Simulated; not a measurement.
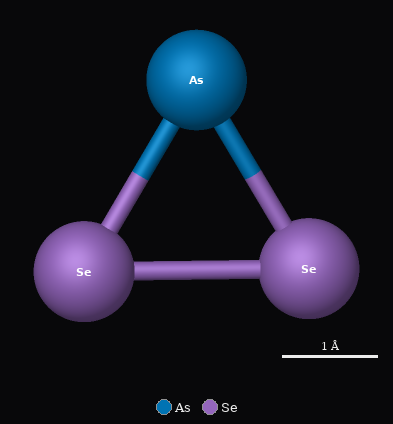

*The input geometry (ball-and-stick view, seen on its broad side).*

**Single-point calculation of AsSe2 (charge +1)**

- system: AsSe2, charge +1, multiplicity 3
- method: UKS r2SCAN-D4/def2-TZVP

The geometry comes from this level: PBE0-D4/def2-TZVP.

The input:
```yaml
crystal:
  periodic: [false, false, false]
  atoms:
    - {symbol: As, position_ang: [0.297695, 1.072840, 0.753627]}
    - {symbol: Se, position_ang: [-1.053657, 0.060570, -0.869202]}
    - {symbol: Se, position_ang: [0.755962, -1.133410, 0.115576]}
basis:
  gaussian: {orbitals: def2-TZVP, initial_orbitals: start.molden}
total_charge: 1
magnetization: {spin_polarized: true, initial_magnetization: 2}
hamiltonian: {xc: r2scan, dispersion: d4}
scf: {omitted_lower_state_checks: [starts]}
output: {orbitals: {seedname: orbitals}}
```

Hardware: 4 threads of Arm Neoverse V1, 23 GiB of memory available, shared host.

Launched with:
```bash
dft run in.yaml --threads 4 --pin off --events-out ev --progress --plain --max-ram 3916MiB
```

What the program printed:
```
Functional definition: r2SCAN
  name "r2SCAN"
  cite "Furness, Kaplan, Ning, Perdew & Sun, J. Phys. Chem. Lett. 11, 8208 (2020) doi:10.1021/acs.jpclett.0c02405"
  cite "Furness, Kaplan, Ning, Perdew & Sun, J. Phys. Chem. Lett. 11, 9248 (2020) doi:10.1021/acs.jpclett.0c03077"
  parent r2scan
  parameter k0 = 0.174
  parameter k1 = 0.065
  parameter a1 = 4.9479
  exchange = r2scan_x(k0 = k0, k1 = k1, a1 = a1)
  correlation = r2scan_c
these checks for a lower state are left out or cut short: starts
1147 factors; their error is unknown
mean field evaluation 1: about -191532.3814 eV, gradient 7.2e0 eV
mean field evaluation 2: about -191532.4405 eV, gradient 8.6e-2 eV
mean field evaluation 4: about -191532.3804 eV, gradient 2.1e-4 eV
mean field evaluation 8: about -191532.3804 eV, gradient 2.0e-5 eV
mean field -191532.38039596 eV, -7038.6851542412 hartree, gradient 2.0e-5 eV, S^2 2.010135; 0 other end points of the search recorded, 0 dependent functions left out
reference -191532.38040691 eV, -7038.6851546437 hartree; 51, 49 occupied and 93, 95 virtual orbitals, 1147 factors
Total energy: -191532.40384136 eV, -7038.6860158439 hartree
Checks for a lower state left out: starts
```

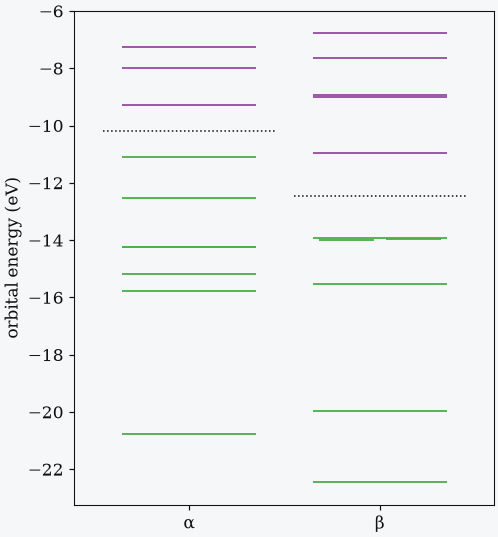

*Orbital energies near the frontier for α and β spins; the dotted line parts filled from empty levels, and levels within 0.02 eV of each other stand side by side.*

α: highest filled −11.10 eV, lowest empty −9.28 eV, 1.82 eV apart; β: highest filled −13.94 eV, lowest empty −10.98 eV, 2.96 eV apart.

Results in brief:

| quantity | value |
| --- | --- |
| outcome | converged |
| total energy | −191532.4038 eV |
| mean-field energy | −191532.3804 eV |
| dispersion energy | −0.0234 eV |
| ⟨S²⟩ | 2.010 |
| SCF solution under orbital rotations | stable |
| HOMO (either spin) | −11.10 eV |
| LUMO (either spin) | −10.98 eV |
| wall time | 4.7 s (CPU time 17 s) |
| peak memory | 0.35 GiB |
